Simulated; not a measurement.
# Run report: Si₁₆HCl, single-point calculation

System: Si₁₆HCl (slab, 18 atoms in the cell).
Method: DFT PBE, scalar-relativistic, plane waves, PAW, PAW set soft_1, no spin polarisation.

The structure derives from an entry of the Crystallography Open Database. Figures and captions count atoms from 1; the log counts them from 0 in places.

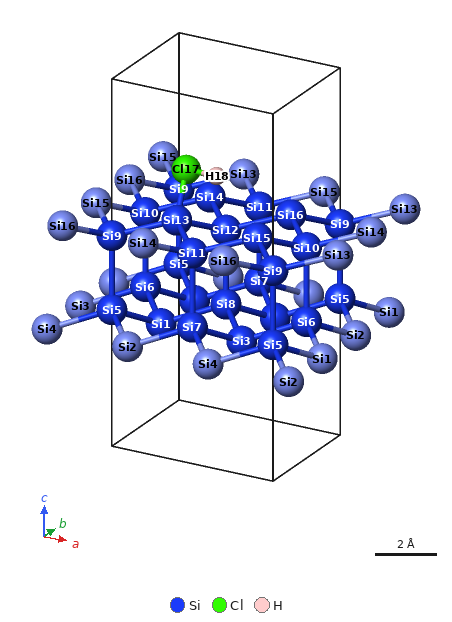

**Figure 1.** The input geometry (ball-and-stick view of the cell of the calculation, with the vacuum cut short, seen slightly off an axis; neighbours outside the cell are drawn fainter; atoms are numbered from 1 in the order of the input). An atom can appear more than once, as a periodic image.

The input
```yaml
crystal:
  lattice:
    - [7.7350710963, 0.0, 0.0]
    - [-3.8675355481, 6.6987680695, 0.0]
    - [0.0, 0.0, 21.9372968034]
  atoms:
    - { symbol: Si, position: [0.1666666667, 0.3333333333, 0.1823378712] }
    - { symbol: Si, position: [0.1666666667, 0.8333333333, 0.1823378712] }
    - { symbol: Si, position: [0.6666666667, 0.3333333333, 0.1823378712] }
    - { symbol: Si, position: [0.6666666667, 0.8333333333, 0.1823378712] }
    - { symbol: Si, position: [0.0, 0.0, 0.2183248661] }
    - { symbol: Si, position: [0.0, 0.5, 0.2183248661] }
    - { symbol: Si, position: [0.5, 0.0, 0.2183248661] }
    - { symbol: Si, position: [0.5, 0.5, 0.2183248661] }
    - { symbol: Si, position: [0.0, 0.0, 0.3321460403] }
    - { symbol: Si, position: [0.0, 0.5, 0.3321460403] }
    - { symbol: Si, position: [0.5, 0.0, 0.3321460403] }
    - { symbol: Si, position: [0.5, 0.5, 0.3321460403] }
    - { symbol: Si, position: [0.3333333333, 0.1666666667, 0.3618174506] }
    - { symbol: Si, position: [0.3333333333, 0.6666666667, 0.3618174506] }
    - { symbol: Si, position: [0.8333333333, 0.1666666667, 0.3618174506] }
    - { symbol: Si, position: [0.8333333333, 0.6666666667, 0.3618174506] }
    - { symbol: Cl, position: [0.3223559627, 0.3333333333, 0.4274590843] }
    - { symbol: H, position: [0.5109773706, 0.3333333333, 0.4274590843] }
basis:
  ecutwfc: 420
kpoints:
  mp_grid: { grid: [6, 6, 1] }
hamiltonian:
  xc: pbe
  pseudopotentials: { kind: paw, paw: { folder: soft_1 } }
scf:
  occupations: { method: gaussian, width: 0.05 }
output:
  forces: true
  eigenvalues: true
  write_density: true
  write_potential: true
  elf: true
  volumetric_format: npy
efield:
  axis: 3
  dipole_correction: true
  ramp_width: 0.04
```

Machine: 1 thread of Arm Neoverse V1, 24 GiB of memory available, shared host.

Launch command:
```bash
dft run input.yaml --threads 1 --pin off --max-ram 3072MiB --backend cpu --events-out ev --progress --plain --runs-dir out
```

What the program printed
```
Engine: dft, aarch64-unknown-linux-gnu
Pseudopotentials: kind: paw
Pseudopotential: Si, paw, valence charge 4, recommended cutoff 420 eV (normal), [file]
Pseudopotential: Cl, paw, valence charge 7, recommended cutoff 420 eV (normal), [file]
Pseudopotential: H, paw, valence charge 1, recommended cutoff 420 eV (normal), [file]
Functional definition: PBE
  parameter kappa = 0.804
  parameter beta = 0.06672455060314922
  exchange = pbe_x(kappa = kappa, mu = beta*pi^2/3)
  correlation = pbe_c(beta = beta)
Crystal: 18 atoms, lattice volume = 1136.691 Å³
Basis set: ecut = 420 eV, 22183 PW (Γ), exchange–correlation on 108×108×300 points (8 copies of the dense FFT grid, shifted against one another)
Bands: 54, of which v1, the nominal top of the filled ones, is band 36 counted from 1 (35 counted from 0)
Symmetry: 1 space group operations
Space group: P1 (ITA 1), of the structure as read, at distance tolerance 1.0e-4 Å
k-points: 20 of 36 (time reversal used)
Non-local potential: Si, projectors of the file, l = 0: 2, l = 1: 2, l = 2: 1
Non-local potential: Cl, projectors of the file, l = 0: 2, l = 1: 2, l = 2: 1
Non-local potential: H, projectors of the file, l = 0: 2, l = 1: 1
PAW form: soft (Blöchl's): semilocal exchange-correlation on the pseudo side does not see the compensation charge
PAW one-centre angular grid: Si, 110 points (default); XC on 64 Gauss nodes
PAW one-centre angular grid: Cl, 110 points (default); XC on 64 Gauss nodes
PAW one-centre angular grid: H, 110 points (default); XC on 64 Gauss nodes
Initial density: superposition of atomic densities (neutral atoms: chi_scale 0, normalization atom)
Initial wavefunctions: pseudopotential atomic-orbital guess
Functional: x = pbe(κ = 0.804, μ = 0.2195149727645171), c = pbe(β = 0.06672455060314922)
SCF iter   1: F=—  HF=-11260.457192 eV  |F-HF|=—  |Δ(HF+E_count)|=         —  Δρ=2.44e-2  dr2=1.51e1  ethr=3.10e-3  p=0.000 e·Å  D=5.32e-8 V/Å  ΔV_dip=-0.00 eV  dr2_dipole=1.86e0  V_vac-E_F(+/−)=6.06/6.06 eV  ⟨swp⟩=10.5  Hψ=7280  notcnv=0  defer=35
efield: sawtooth ramp at fractional position 0.7849 (placed from the atoms, in the widest stretch of the axis that holds none; the zero of the levels goes with the place), width 0.0400; the density the first Hamiltonian is built on has a dipole p = 0.000 e·Å; the dipole correction subtracts the counter field D = 5.32e-8 V/Å, which shifts the + side's vacuum level by -0.00 eV against the − side's; the planar-averaged density in the ramp window peaks in size at 4.7e-7 e/Å³
preconditioner: auto → LDOS  [insulator: Δε(μ)=0.135 eV  Ē_g=7.555 eV  σ=0.050 eV  W_gap=0.67  n_scr=96 (ndim 8)  ℏωp=9.2 eV  f_vac=0.587  D(μ)=2.51/eV (n_scr^D=4)  ε∞_Penn≈2.5  β→1.0]
SCF iter   2: F=—  HF=-11266.256878 eV  |F-HF|=—  |Δ(HF+E_count)|=    5.80e0  Δρ=2.90e-2  dr2=1.12e2  ethr=3.10e-3  p=1.187 e·Å  D=1.89e-1 V/Å  ΔV_dip=-4.15 eV  dr2_dipole=3.81e1  V_vac-E_F(+/−)=1.13/5.28 eV  ⟨swp⟩=9.8  Hψ=3975  notcnv=0  defer=249  recentre
SCF iter   3: F=—  HF=-11258.266313 eV  |F-HF|=—  |Δ(HF+E_count)|=    7.99e0  Δρ=1.22e-2  dr2=8.32e0  ethr=3.10e-3  p=0.040 e·Å  D=6.39e-3 V/Å  ΔV_dip=-0.14 eV  dr2_dipole=2.42e0  V_vac-E_F(+/−)=5.20/5.34 eV  ⟨swp⟩=7.2  Hψ=3475  notcnv=0  defer=235
SCF iter   4: F=—  HF=-11257.455499 eV  |F-HF|=—  |Δ(HF+E_count)|=   8.11e-1  Δρ=2.90e-3  dr2=3.51e-1  ethr=3.10e-3  p=0.213 e·Å  D=3.40e-2 V/Å  ΔV_dip=-0.75 eV  dr2_dipole=2.53e-2  V_vac-E_F(+/−)=4.28/5.03 eV  ⟨swp⟩=5.2  Hψ=1901  notcnv=0  defer=243
SCF iter   5: F=—  HF=-11257.407247 eV  |F-HF|=—  |Δ(HF+E_count)|=   4.83e-2  Δρ=8.34e-4  dr2=1.96e-2  ethr=4.87e-4  p=0.237 e·Å  D=3.78e-2 V/Å  ΔV_dip=-0.83 eV  dr2_dipole=1.54e-3  V_vac-E_F(+/−)=4.10/4.93 eV  ⟨swp⟩=4.6  Hψ=1618  notcnv=0  defer=244
SCF iter   6: F=—  HF=-11257.407594 eV  |F-HF|=—  |Δ(HF+E_count)|=   3.47e-4  Δρ=4.00e-4  dr2=1.07e-2  ethr=2.72e-5  p=0.241 e·Å  D=3.84e-2 V/Å  ΔV_dip=-0.84 eV  dr2_dipole=3.34e-3  V_vac-E_F(+/−)=4.04/4.88 eV  ⟨swp⟩=2.2  Hψ=1626  notcnv=0  defer=243
SCF iter   7: F=—  HF=-11257.407873 eV  |F-HF|=—  |Δ(HF+E_count)|=   2.79e-4  Δρ=2.19e-4  dr2=1.70e-3  ethr=1.48e-5  p=0.232 e·Å  D=3.69e-2 V/Å  ΔV_dip=-0.81 eV  dr2_dipole=2.94e-4  V_vac-E_F(+/−)=4.03/4.85 eV  ⟨swp⟩=2.9  Hψ=1356  notcnv=0  defer=243
SCF iter   8: F=—  HF=-11257.407784 eV  |F-HF|=—  |Δ(HF+E_count)|=   8.87e-5  Δρ=1.05e-4  dr2=5.14e-4  ethr=2.36e-6  p=0.232 e·Å  D=3.69e-2 V/Å  ΔV_dip=-0.81 eV  dr2_dipole=1.52e-4  V_vac-E_F(+/−)=4.04/4.85 eV  ⟨swp⟩=2.4  Hψ=1421  notcnv=0  defer=243
SCF iter   9: F=—  HF=-11257.407809 eV  |F-HF|=—  |Δ(HF+E_count)|=   2.52e-5  Δρ=2.54e-5  dr2=2.46e-5  ethr=7.14e-7  p=0.232 e·Å  D=3.69e-2 V/Å  ΔV_dip=-0.81 eV  dr2_dipole=6.22e-6  V_vac-E_F(+/−)=4.04/4.85 eV  ⟨swp⟩=1.1  Hψ=838  notcnv=0  defer=243
SCF iter  10: F=—  HF=-11257.407670 eV  |F-HF|=—  |Δ(HF+E_count)|=   1.39e-4  Δρ=1.01e-5  dr2=3.95e-6  ethr=3.42e-8  p=0.231 e·Å  D=3.68e-2 V/Å  ΔV_dip=-0.81 eV  dr2_dipole=1.09e-6  V_vac-E_F(+/−)=4.04/4.84 eV  ⟨swp⟩=2.2  Hψ=1694  notcnv=0  defer=243
SCF iter  11: F=—  HF=-11257.407672 eV  |F-HF|=—  |Δ(HF+E_count)|=   1.80e-6  Δρ=5.31e-6  dr2=6.06e-7  ethr=5.49e-9  p=0.231 e·Å  D=3.68e-2 V/Å  ΔV_dip=-0.81 eV  dr2_dipole=3.90e-8  V_vac-E_F(+/−)=4.04/4.84 eV  ⟨swp⟩=2.2  Hψ=1391  notcnv=0  defer=243
SCF iter  12: F=-11257.407673 eV  HF=-11257.407673 eV  |F-HF|=1.26e-7  |Δ(HF+E_count)|=   5.97e-7  Δρ=2.17e-6  dr2=9.16e-8  ethr=1.39e-10  p=0.231 e·Å  D=3.68e-2 V/Å  ΔV_dip=-0.81 eV  dr2_dipole=5.63e-9  V_vac-E_F(+/−)=4.04/4.84 eV  ⟨swp⟩=30.1  Hψ=14394  notcnv=0
SCF 1 converged in 12 iterations: F = -11257.407673 eV  dr2 = 9.16e-8
  greatest PAW one-centre occupation: 0.921 electrons in one spin orbital (limit 2), on the Cl atom at site 16 (counted from 0), in its partial waves of l = 0
```

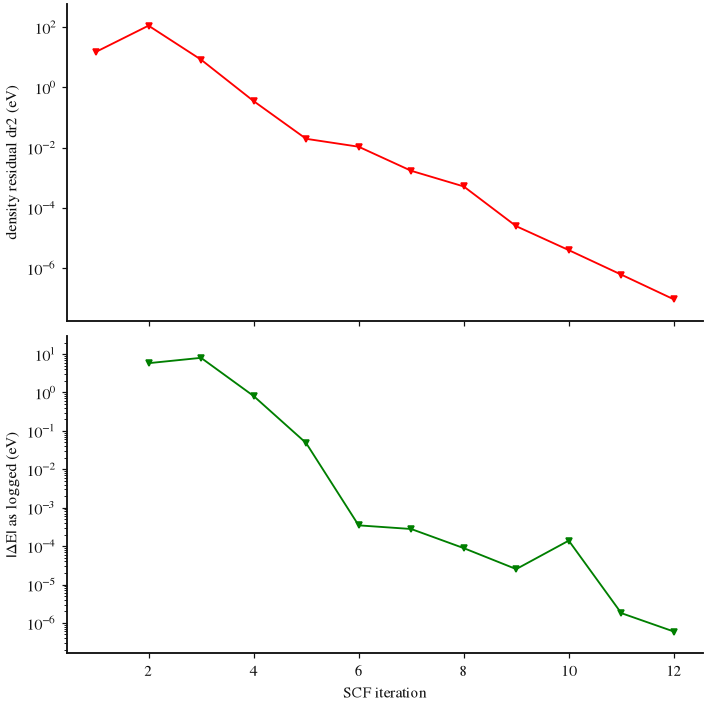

**Figure 2.** Convergence of the self-consistent field: density residual dr2 and size of the energy change against the SCF iteration. The residual comes down, with one marked jump up, by a factor of about 7, at step 2.

```
WARN: The input density's exchange-correlation potential varies sharply where the density is thin. Do not read a vacuum level from v_tot or v_xc, or from such a field of the output density. On a cell that repeats whose density bears no net charge and no dipole along the vacuum's axis use v_es (v_loc + v_h of the components); under efield.dipole_correction with no amplitude use v_es + v_field, which holds any external_charges[].barrier, or the levels of the report's work_function block, which leave it out; under a non-zero efield.amplitude the vacuum is tilted and has no level; on a cell that repeats and bears such a dipole with no correction it is tilted too, and efield.dipole_correction with no amplitude gives each side of its ramp a level where efield: is served; in a cell that repeats whose density bears a net charge (total_charge, or a fill off its count) it is curved and has none; of a slab under crystal.periodic whose density bears no net charge use v_es, which has a level on each side, short of where the two are joined; of another it falls or rises all the way out and has none; of a slab beside external_charges read slab_vacuum_level instead, which it has where they leave it neutral. The grid or the basis barely resolves most such structure, and the values can differ between equally converged runs; as a rule a tighter scf.convergence.dr2_threshold does not remove it. Where the density itself ripples (under the LDA too) a higher basis.ecutwfc lessens it. The files hold the spikes' plane waves up to the density's cutoff. Files: v_tot and the like, and their columns of v_z.tsv (output.write_potential); v_xc and the like, and their columns of v_comp_z.tsv (output.write_potential_components); where files of the output density stand in their place, no point of their own thin density is over the threshold below, and this is of outcome.potential() and, of a run that writes arrays (npy), the arrays of these names. Measured: with its Gaussian average of σ = 0.25 Å subtracted twice, the exchange-correlation potential is over 0.1 eV at 152 of the grid points where the equally averaged density (valence and model cores) is under 1e-3 e/Å³, and 0.160 eV at the most among them, at an averaged density of 8.8e-7 e/Å³. See output.write_potential in the manual, Limitations
SCF converged after 12 iterations
Free energy (F): -11257.407673 eV
Harris-Foulkes:  -11257.407673 eV  (|F-HF|=1.26e-7)
Internal energy: -11257.402757 eV  (E = F + TS)
E sigma→0 (E₀):  -11257.405215 eV
Entropy (-TS):   -0.004916 eV (-0.273 meV/atom)
Fermi energy:    -1.187841 eV
Dipole field:    D = 0.036827 V/Å  (p = 0.231338 e·Å, saw-weighted, corrected)
Work function:   Φ+ = 4.0362 eV   Φ− = 4.8441 eV
Levels:          The Fermi level and band energies are counted from a zero that moves with the ramp; work functions are not
--- Per-component energies (eV) ---
  E_band       = -472.249417
  E_kinetic    = 802.609419
  E_local      = -16720.120686  (includes V_loc(G=0)·N_el)
  E_nonlocal   = 396.548793
  E_hartree    = 7975.907155
  E_xc         = -1010.018575
  E_vxc        = -878.311279  (∫ρ·V_xc dr)
  E_paw        = -8841.219230  (= ΣΔE_a)
  E_vpaw       = -25.620235  (= ΣTr[D̂ρ^β])
  E_aug_tail   = -0.000024  (compensation charges beyond the density's cutoff)
  E_efield     = 0.004260  (sawtooth field / dipole correction)
  E_vefield    = 0.831751  (∫n·V_field dr)
  E_ewald      = 6138.886131
  E_smearing   = -0.004916  (= −TS)
  E_closure    = 0.000000  (closes the sum)
  Σ components = -11257.407673   (vs F -11257.407673, Δ=0.00e0)
--- Forces (eV/Å), atoms counted from 1 ---
  atom   1  Si     0.05957973    -0.00240486     0.73459802
  atom   2  Si     0.00755096    -0.00613312     0.65935727
  atom   3  Si    -0.04744527    -0.06875940     0.69929135
  atom   4  Si    -0.07817669    -0.00991196     0.56073168
  atom   5  Si    -0.13242796    -0.00891850    -0.42141716
  atom   6  Si     0.11492883    -0.03400733    -0.51878270
  atom   7  Si    -0.03301555     0.07790248    -0.52438268
  atom   8  Si     0.00314071     0.29169215    -0.70623075
  atom   9  Si    -0.35822664    -0.39142882    -0.57977683
  atom  10  Si    -0.02318513    -0.00350650    -0.30610114
  atom  11  Si     0.49180365    -0.29394210    -0.10426234
  atom  12  Si     0.73759579     0.80668612    -2.61062577
  atom  13  Si     1.44416706    -2.29823423    -4.24833318
  atom  14  Si    -0.35471263     0.42315511    -0.07132159
  atom  15  Si     0.05899345     0.16672033     0.20383089
  atom  16  Si     0.05653326    -0.24000331     0.25497986
  atom  17  Cl    -3.02499901     1.31587941     6.92249353
  atom  18  H      1.07780705     0.27522072     0.05580261
  max |Σ_I F_I| component: 1.49e-4 eV/Å
--- Band table (eV; the first three rows and the last of 20) ---
  k-point 0: bands = ["-21.0691", "-12.5663", "-11.5322", "-11.1790", "-10.8019", "-10.4919", "-10.2910", "-9.8547", "-9.4538", "-9.3042", "-8.7612", "-8.7467", "-7.9499", "-7.7869", "-7.7169", "-7.6535", "-7.2557", "-6.7513", "-5.8965", "-3.9242", "-3.9060", "-3.8160", "-3.7821", "-3.7575", "-3.2737", "-2.8862", "-2.8094", "-2.7928", "-2.6253", "-2.3774", "-2.3361", "-2.2521", "-2.1883", "-1.5503", "-1.4331", "-1.3417", "-1.1869", "-0.5430", "-0.4972", "-0.2065", "-0.1064", "0.0194", "0.3342", "0.4554", "0.7368", "0.8521", "0.9821", "1.2372", "1.2824", "1.3846", "1.4532", "1.7516", "1.8896", "2.1275"]
  k-point 1: bands = ["-21.0690", "-12.5003", "-11.5254", "-11.1850", "-10.9540", "-10.5559", "-10.2548", "-9.9360", "-9.5530", "-9.3127", "-8.9594", "-8.4855", "-7.9586", "-7.6879", "-7.4843", "-7.3315", "-7.2057", "-6.5661", "-5.8262", "-4.1910", "-4.1342", "-4.0119", "-3.8446", "-3.7204", "-3.3778", "-3.2665", "-3.1526", "-2.9575", "-2.7599", "-2.5572", "-2.4005", "-2.0551", "-2.0048", "-1.9469", "-1.5810", "-1.4056", "-1.1662", "-0.6262", "-0.5719", "-0.1093", "0.1904", "0.3935", "0.5563", "0.5980", "1.0129", "1.2364", "1.3285", "1.4339", "1.4933", "1.5317", "1.7334", "1.9432", "2.1076", "2.2534"]
  k-point 2: bands = ["-21.0689", "-12.3097", "-11.6483", "-11.2581", "-11.0025", "-10.6785", "-10.2983", "-10.1361", "-9.6495", "-9.2911", "-9.1023", "-8.1639", "-7.8955", "-7.5697", "-7.1426", "-6.9783", "-6.6964", "-6.0643", "-5.6018", "-4.6665", "-4.5385", "-4.3264", "-4.0452", "-4.0215", "-3.8815", "-3.7541", "-3.5599", "-3.4568", "-3.0172", "-2.7701", "-2.5547", "-2.2299", "-1.9014", "-1.7232", "-1.6287", "-1.3205", "-1.1022", "-0.8081", "-0.7101", "-0.2905", "0.4351", "0.5570", "1.0470", "1.3818", "1.4729", "1.5891", "1.6665", "1.7275", "1.8902", "2.4151", "2.5084", "2.6047", "2.6804", "2.8060"]
  k-point 19: bands = ["-21.0689", "-12.1279", "-11.8741", "-11.1131", "-10.9234", "-10.7156", "-10.5278", "-10.2840", "-9.7616", "-9.4712", "-8.8977", "-8.2553", "-7.7014", "-7.3031", "-6.8330", "-6.5922", "-6.3706", "-6.0293", "-5.0370", "-4.9965", "-4.9014", "-4.6196", "-4.3411", "-4.3293", "-4.2352", "-4.1530", "-3.8530", "-3.6073", "-3.1468", "-2.8919", "-2.2631", "-2.2103", "-2.0264", "-1.8621", "-1.3720", "-1.1841", "-1.1144", "-0.9636", "-0.5273", "-0.2225", "0.0925", "0.7843", "0.9315", "1.3582", "1.3729", "1.7236", "2.1488", "2.5258", "2.6566", "2.9869", "3.0550", "3.1180", "3.1981", "3.3009"]
```

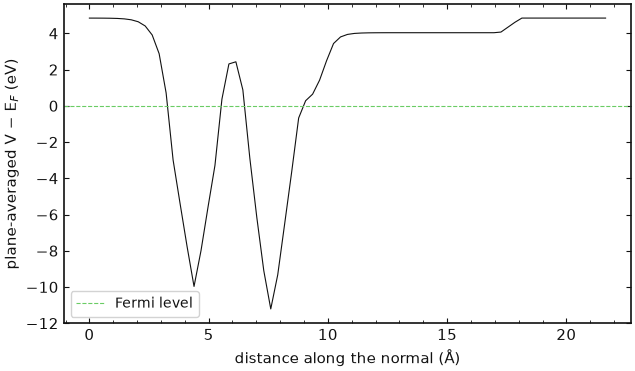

**Figure 3.** Plane average of the electrostatic potential energy of an electron across the cell, from the Fermi level. The vacuum level lies 4.04 eV above the Fermi level on the upper side and 4.84 eV on the lower.

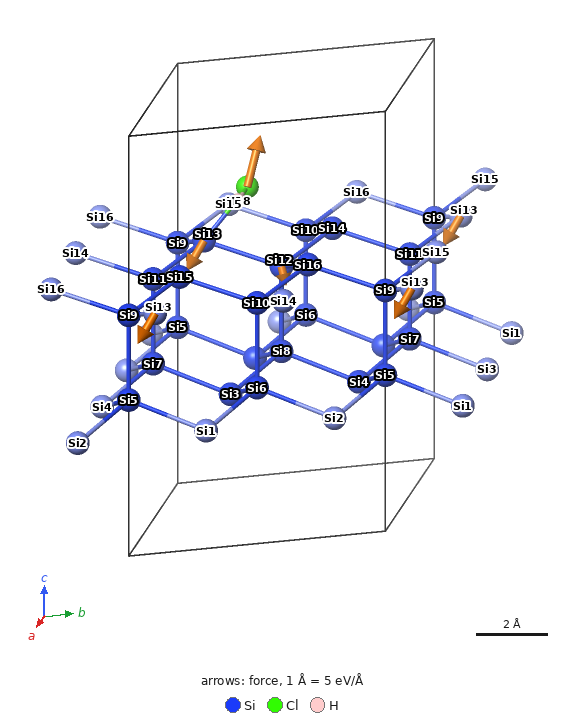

**Figure 4.** Forces on the atoms as orange arrows (ball-and-stick view of the cell of the calculation, with the vacuum cut short, seen slightly off an axis; neighbours outside the cell are drawn fainter; atoms are numbered from 1 in the order of the input); the smallest are left out. The largest act on Cl17 (7.67 eV/Å); Si13 (5.04 eV/Å); Si12 (2.83 eV/Å). The geometry is not a stationary point of this energy.

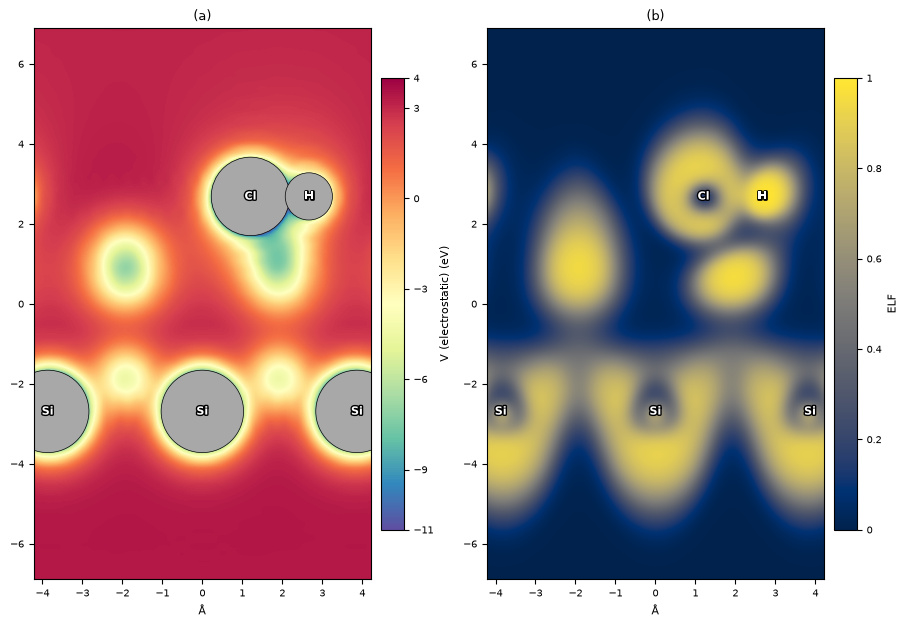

**Figure 5.** (a) electrostatic potential (local pseudopotential plus Hartree) felt by an electron; (b) ELF on the (010) plane of the calculation cell, a cut from vacuum to vacuum. Grey discs, where drawn, cover atomic cores. The section cuts through Si, Cl and H sites. Core electrons are frozen (PAW), so the fields are smoothed inside the atomic spheres.

Key numbers

| quantity | value |
| --- | --- |
| outcome | converged |
| electrons treated | 72 |
| free energy | −11257.4077 eV |
| work function, top face | 4.04 eV |
| work function, bottom face | 4.84 eV |
| Fermi energy | −1.188 eV |
| gap on the k-point mesh | none (metallic) |
| work function (upper face) | 4.04 eV |
| largest force (length of the vector) | 7.668 eV/Å |
| wall time | 3.9 min |
| peak memory | 1.4 GiB |

Notes

Warnings of the run: the exchange-correlation potential is rough where the density is thin.
